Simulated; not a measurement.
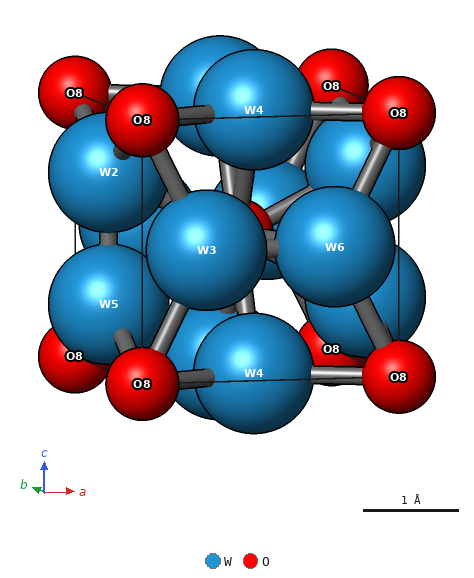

Figure 1. The structure (ball-and-stick view of the cell of the calculation, seen slightly off an axis; atoms are numbered from 1 in the order of the input). An atom can appear more than once, as a periodic image. Near neighbours in the periodic cell (some may lie outside the picture): W has 4 O at 1.56 Å and 2 W at 1.40 Å; O has 12 W at 1.56 Å.

**W$_{3}$O: single-point calculation**

The run: single-point calculation of W$_{3}$O (8 atoms in the cell). Method and program: DFT, PBE, plane waves, PAW, no spin polarisation.

The structure derives from a Materials Project entry. Some settings of this run were made unusual or wrong on purpose. Figures and captions count atoms from 1; the log counts them from 0 in places.

What the program printed:
```
Engine: dft, x86_64-unknown-linux-gnu
Pseudopotentials: kind: paw
Pseudopotential: W, paw, valence charge 14, recommended cutoff 420 eV (normal), W.paw
Pseudopotential: O, paw, valence charge 6, recommended cutoff 420 eV (normal), O.paw
Functional definition: PBE
  parameter kappa = 0.804
  parameter beta = 0.06672455060314922
  exchange = pbe_x(kappa = kappa, mu = beta*pi^2/3)
  correlation = pbe_c(beta = beta)
Crystal: 8 atoms, lattice volume = 21.754 Å³
Basis set: ecut = 420 eV, 437 PW (Γ), exchange–correlation on 40×40×40 points (8 copies of the dense FFT grid, shifted against one another)
Bands: 58, of which v1, the nominal top of the filled ones, is band 48 counted from 1 (47 counted from 0)
Symmetry: 48 space group operations
Space group: Pm-3n (ITA 223), of the structure as read, at distance tolerance 2.8e-5 Å
k-points: 35 of 512
Non-local potential: W, projectors of the file, l = 0: 3, l = 1: 2, l = 2: 2, l = 3: 1
Non-local potential: O, projectors of the file, l = 0: 2, l = 1: 2, l = 2: 1
PAW form: soft (Blöchl's): semilocal exchange-correlation on the pseudo side does not see the compensation charge
PAW one-centre angular grid: W, 590 points (default); XC on 64 Gauss nodes
PAW one-centre angular grid: O, 110 points (default); XC on 64 Gauss nodes
Initial density: superposition of atomic densities (neutral atoms: chi_scale 0, normalization atom), corrected by the library's trained network
Initial wavefunctions: pseudopotential atomic-orbital guess
Functional: x = pbe(κ = 0.804, μ = 0.2195149727645171), c = pbe(β = 0.06672455060314922)
SCF iter   1: F=—  HF=-64303.332633 eV  |F-HF|=—  |Δ(HF+E_count)|=         —  Δρ=6.13e0  dr2=4.22e3  ethr=1.77e-3  ⟨swp⟩=25.9  Hψ=20743  notcnv=0  defer=40
preconditioner: auto → LDOS  [metal: Δε(μ)=0.090 eV  Ē_g=43.470 eV  σ=0.150 eV  W_gap=0.31  n_scr=18 (ndim 8)  ℏωp=66.2 eV  f_vac=0.131  D(μ)=1.41/eV (n_scr^D=18)  β→1.0]
SCF iter   2: F=—  HF=-63902.876246 eV  |F-HF|=—  |Δ(HF+E_count)|=    4.00e2  Δρ=4.23e0  dr2=3.09e3  ethr=1.77e-3  ⟨swp⟩=18.1  Hψ=29611  notcnv=0  defer=102
preconditioner: auto → Kerker (q_TF=auto, 3.494 Å⁻¹)  [metal: Δε(μ)=0.120 eV  Ē_g=39.819 eV  σ=0.150 eV  W_gap=0.37  n_scr=18 (ndim 8)  ℏωp=65.7 eV  f_vac=0.000  D(μ)=1.01/eV (n_scr^D=6)  β→0.5]
SCF iter   3: F=—  HF=-62523.839998 eV  |F-HF|=—  |Δ(HF+E_count)|=    1.38e3  Δρ=9.04e-1  dr2=7.53e1  ethr=1.77e-3  ⟨swp⟩=10.3  Hψ=16379  notcnv=0  defer=118
SCF iter   4: F=—  HF=-62521.350929 eV  |F-HF|=—  |Δ(HF+E_count)|=    2.49e0  Δρ=1.60e-1  dr2=1.49e0  ethr=1.77e-3  ⟨swp⟩=7.5  Hψ=7345  notcnv=0  defer=113
SCF iter   5: F=—  HF=-62521.219453 eV  |F-HF|=—  |Δ(HF+E_count)|=   1.31e-1  Δρ=5.09e-2  dr2=1.17e-1  ethr=1.55e-3  ⟨swp⟩=3.0  Hψ=3328  notcnv=0  defer=112
SCF iter   6: F=—  HF=-62521.206727 eV  |F-HF|=—  |Δ(HF+E_count)|=   1.27e-2  Δρ=3.34e-3  dr2=1.50e-3  ethr=1.22e-4  ⟨swp⟩=2.3  Hψ=3538  notcnv=0  defer=111
SCF iter   7: F=—  HF=-62521.206590 eV  |F-HF|=—  |Δ(HF+E_count)|=   1.36e-4  Δρ=1.48e-3  dr2=1.30e-4  ethr=1.57e-6  ⟨swp⟩=3.3  Hψ=3767  notcnv=0  defer=76
automatic band count: iteration 7 solves 57 bands in place of 58: the levels show a gap, and the empty bands left out lie too high to hold charge; the band table lists the bands solved (type scf.n_extra_bands for more)
SCF iter   8: F=—  HF=-62521.206559 eV  |F-HF|=—  |Δ(HF+E_count)|=   3.15e-5  Δρ=3.10e-4  dr2=5.38e-6  ethr=1.36e-7  ⟨swp⟩=2.7  Hψ=3116  notcnv=0  defer=76
SCF iter   9: F=—  HF=-62521.204544 eV  |F-HF|=—  |Δ(HF+E_count)|=   2.02e-3  Δρ=5.90e-5  dr2=1.55e-7  ethr=5.60e-9  ⟨swp⟩=3.2  Hψ=4273  notcnv=0  defer=76
SCF iter  10: F=-62521.204544 eV  HF=-62521.204544 eV  |F-HF|=2.95e-9  |Δ(HF+E_count)|=   1.52e-8  Δρ=7.37e-6  dr2=4.23e-9  ethr=1.04e-10  ⟨swp⟩=18.3  Hψ=13964  notcnv=0
SCF 1 converged in 10 iterations: F = -62521.204544 eV  dr2 = 4.23e-9
  greatest PAW one-centre occupation: 1.062 electrons in one spin orbital (limit 2), on the O atom at site 6 (counted from 0), in its partial waves of l = 0
```

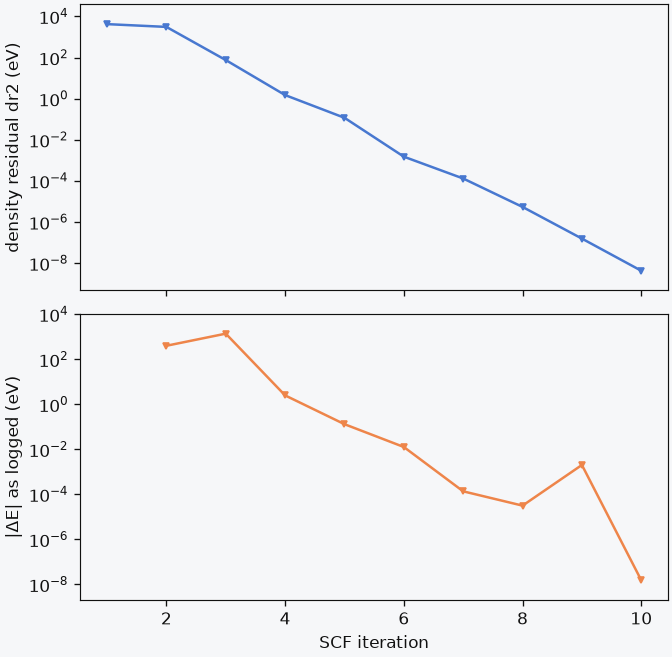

Figure 2. Convergence of the self-consistent field: density residual dr2 and size of the energy change against the SCF iteration. The residual falls at every step.

```
SCF converged after 10 iterations
Free energy (F): -62521.204544 eV
Harris-Foulkes:  -62521.204544 eV  (|F-HF|=2.95e-9)
Internal energy: -62521.194890 eV  (E = F + TS)
E sigma→0 (E₀):  -62521.199717 eV
Entropy (-TS):   -0.009654 eV (-1.207 meV/atom)
Fermi energy:    109.428313 eV
--- Per-component energies (eV) ---
  E_band       = 6396.680045
  E_kinetic    = 4794.995312
  E_local      = 3826.007404  (includes V_loc(G=0)·N_el)
  E_nonlocal   = 649.749860
  E_hartree    = 160.949459
  E_xc         = -2053.764934
  E_vxc        = -2000.319076  (∫ρ·V_xc dr)
  E_paw        = -52048.183843  (= ΣΔE_a)
  E_vpaw       = -1195.659355  (= ΣTr[D̂ρ^β])
  E_aug_tail   = 0.006920  (compensation charges beyond the density's cutoff)
  E_ewald      = -17850.955067
  E_smearing   = -0.009654  (= −TS)
  E_closure    = 0.000000  (closes the sum)
  Σ components = -62521.204544   (vs F -62521.204544, Δ=0.00e0)
--- Forces (eV/Å), atoms counted from 1 ---
  atom   1  W     -0.00000000     0.00000000     0.00000000
  atom   2  W      0.00000000     0.00000000     0.00000000
  atom   3  W     -0.00000000     0.00000000     0.00000000
  atom   4  W      0.00000000    -0.00000000     0.00000000
  atom   5  W      0.00000000     0.00000000    -0.00000000
  atom   6  W      0.00000000    -0.00000000     0.00000000
  atom   7  O      0.00000000     0.00000000     0.00000000
  atom   8  O      0.00000000     0.00000000     0.00000000
  max |Σ_I F_I| component: 2.78e-16 eV/Å
--- Stress (GPa, compression-positive) ---
    14235.797625      -0.000000       0.000000
        0.000000   14235.797625       0.000000
        0.000000       0.000000   14235.797625
  P = ⅓ Tr σ = 14235.7976 GPa (142357.976 kbar)
--- Band table (eV; the first three rows and the last of 35) ---
  k-point 0: bands = ["0.1173", "11.8236", "11.8236", "23.0106", "23.0106", "23.0106", "31.1125", "31.1125", "33.0161", "37.6210", "37.6210", "37.6210", "50.5073", "50.5073", "50.5073", "52.7691", "52.7691", "52.7691", "63.9369", "63.9369", "63.9369", "64.5366", "64.7812", "69.5618", "69.5618", "69.5618", "77.9658", "81.3928", "81.3928", "81.3928", "87.8430", "88.9165", "88.9165", "88.9165", "93.1988", "93.1988", "97.1621", "97.1621", "97.7093", "97.7093", "97.7093", "102.4907", "102.4907", "102.4907", "108.2183", "108.2183", "108.2183", "112.8082", "112.8082", "112.8082", "116.8647", "117.3871", "117.3871", "117.3871", "123.4463", "123.4463", "123.8058"]
  k-point 1: bands = ["0.4236", "11.0196", "12.1080", "22.4170", "23.1436", "23.1436", "30.1571", "31.0029", "34.2020", "37.1912", "37.1912", "40.1425", "49.0028", "49.0028", "50.7848", "52.2129", "55.4865", "55.4865", "61.5925", "61.5925", "62.6875", "62.7776", "65.9401", "72.1171", "72.3668", "72.3668", "76.4235", "79.7472", "81.5221", "81.5221", "83.9247", "88.2566", "88.2566", "89.2602", "92.9649", "95.6327", "97.0781", "97.2929", "97.2929", "97.4569", "100.8940", "100.9320", "100.9320", "102.5218", "106.2448", "108.2335", "108.2335", "111.4884", "111.4884", "112.0633", "117.2258", "117.2993", "117.5252", "117.5252", "118.5179", "121.4029", "122.2574"]
  k-point 2: bands = ["1.3208", "9.0981", "12.9530", "20.6895", "23.4913", "23.4913", "29.2291", "30.6903", "36.1031", "36.1031", "37.7657", "45.0117", "48.1467", "48.1467", "50.9870", "51.6184", "57.7475", "57.7475", "60.0786", "60.2386", "60.2386", "60.7040", "68.4922", "69.0291", "76.6955", "76.8684", "76.8684", "76.9715", "81.7838", "81.7838", "83.9249", "86.3891", "86.3891", "89.7681", "90.0632", "95.1478", "96.4398", "96.4398", "96.5148", "97.5251", "97.5251", "100.5366", "101.3443", "102.1633", "107.2240", "107.2240", "107.6075", "111.3933", "111.3933", "112.2852", "113.3100", "113.9023", "113.9023", "115.8734", "117.3687", "120.2636", "121.6547"]
  k-point 34: bands = ["11.9471", "11.9471", "11.9471", "11.9471", "11.9471", "11.9471", "33.0593", "33.0593", "52.2153", "52.2153", "52.2153", "52.2153", "52.2153", "52.2153", "54.4346", "54.4346", "54.4346", "54.4346", "54.4346", "54.4346", "59.1637", "59.1637", "59.1637", "59.1637", "73.2353", "73.2353", "73.2353", "73.2353", "73.2353", "73.2353", "74.0237", "74.0237", "97.6599", "97.6599", "97.6599", "97.6599", "98.2785", "98.2785", "98.2785", "98.2785", "98.2785", "98.2785", "102.3984", "102.3984", "102.3984", "102.3984", "102.3984", "102.3984", "110.5713", "110.5713", "110.5713", "110.5713", "110.5714", "110.5714", "113.1737", "113.1737", "129.0777"]
```

This output came from the following input.

The input:
```yaml
crystal:
  lattice:
    - [2.7915479, 0.0, 0.0]
    - [0.0, 2.7915479, 0.0]
    - [0.0, 0.0, 2.7915479]
  atoms:
    - { symbol: W, position: [0.5, 0.75, 0.0] }
    - { symbol: W, position: [0.0, 0.5, 0.75] }
    - { symbol: W, position: [0.25, 0.0, 0.5] }
    - { symbol: W, position: [0.5, 0.25, 0.0] }
    - { symbol: W, position: [0.0, 0.5, 0.25] }
    - { symbol: W, position: [0.75, 0.0, 0.5] }
    - { symbol: O, position: [0.5, 0.5, 0.5] }
    - { symbol: O, position: [0.0, 0.0, 0.0] }
basis:
  ecutwfc: 420
kpoints:
  mp_grid: { grid: [8, 8, 8] }
hamiltonian:
  xc: pbe
scf:
  occupations: { method: gaussian, width: 0.15 }
  max_iter: 100
output:
  forces: true
  eigenvalues: true
  stress: true
```

Launched with:
```bash
dft run input.yaml --threads 2 --pin off --max-ram 5120MiB --backend cpu --events-out ev --progress --plain --runs-dir out
```

What the run reported:

| quantity | value |
| --- | --- |
| outcome | converged |
| space group (tolerance 0.01 Å) | Pm-3n (223) |
| electrons treated | 96 |
| free energy | −62521.2045 eV |
| Fermi energy | 109.428 eV |
| gap on the k-point mesh | none (metallic) |
| pressure | 14235.80 GPa |
| largest force (length of the vector) | under 0.001 eV/Å |
| hardware | 2 threads of Intel Xeon @ 2.50GHz (Skylake/Cascade Lake), 189 GiB of memory available, shared host |
| wall time | 10 s (CPU time 19 s) |
| peak memory | 0.36 GiB |

What went wrong:

This input holds a deliberate fault: a lattice far too small (`crystal.lattice`). The atoms are squeezed together and the pressure is enormous. The run converged all the same; its numbers are those of the faulty input and shouldn't be used.
